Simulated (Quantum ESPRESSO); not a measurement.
# Infrared and Raman lines of BaO

BaO (space group P6₃/mmc, No. 194), a = 3.720 Å and c = 6.489 Å. Zone-centre modes computed with LDA in Quantum ESPRESSO (a plane-wave cutoff of 1143 eV and 9 × 9 × 6 k-points), at the computed lattice constants. Each line is drawn with a width of 6 cm⁻¹, chosen for the plot; the lines are those of transverse modes, and the longitudinal ones of polar modes lie higher.

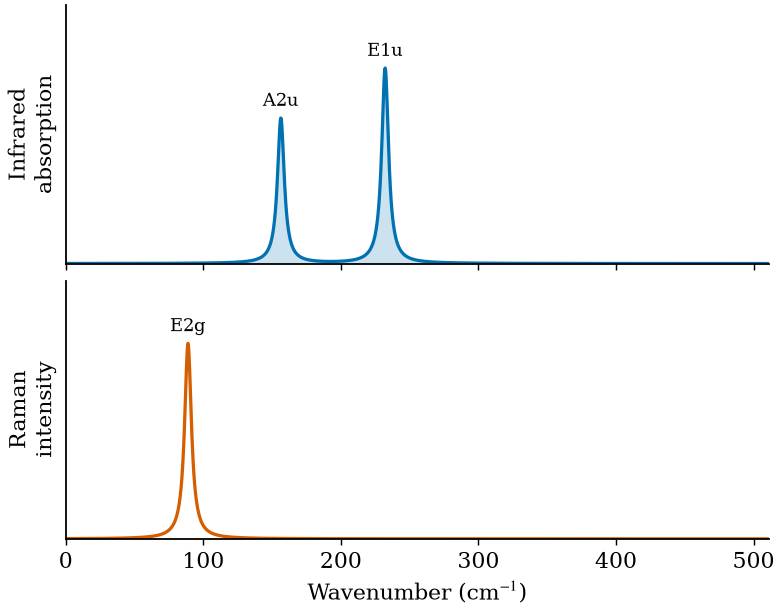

## Questions

1. At which wavenumber is the strongest infrared line?
2. How many lines does the infrared spectrum show, counting those above 3 % of the strongest?
3. Is there a mode that shows in both spectra, and what does that say about the crystal?

## Answers

1. 232.2 cm⁻¹.
2. Two, although there are 9 optical modes at the zone centre.
3. No. That fits a crystal with a centre of inversion.

This is not the usual form of BaO, which has the space group Fm3̄m.

Wall times in the study that this comes from, which may hold more runs than are used here (LDA, BaO, 4 atoms, k-mesh 9×9×6, cutoff 84 Ry), on shared hosts:

| program | run | hardware | wall time |
| --- | --- | --- | --- |
| Quantum ESPRESSO's pw.x | SCF | 16 MPI ranks of Arm Neoverse V2 | 17 s |
| Quantum ESPRESSO's ph.x | phonons by linear response | 16 MPI ranks of Arm Neoverse V2 | 14 min |
| Quantum ESPRESSO's dynmat.x | zone-centre modes, IR and Raman | 1 thread of Arm Neoverse V2 | 0.47 s |

Each time is that of one step. Some steps read the files of earlier runs, which need not all be listed here.

[This study's Quantum ESPRESSO runs used a patched development version (8.0dev).]
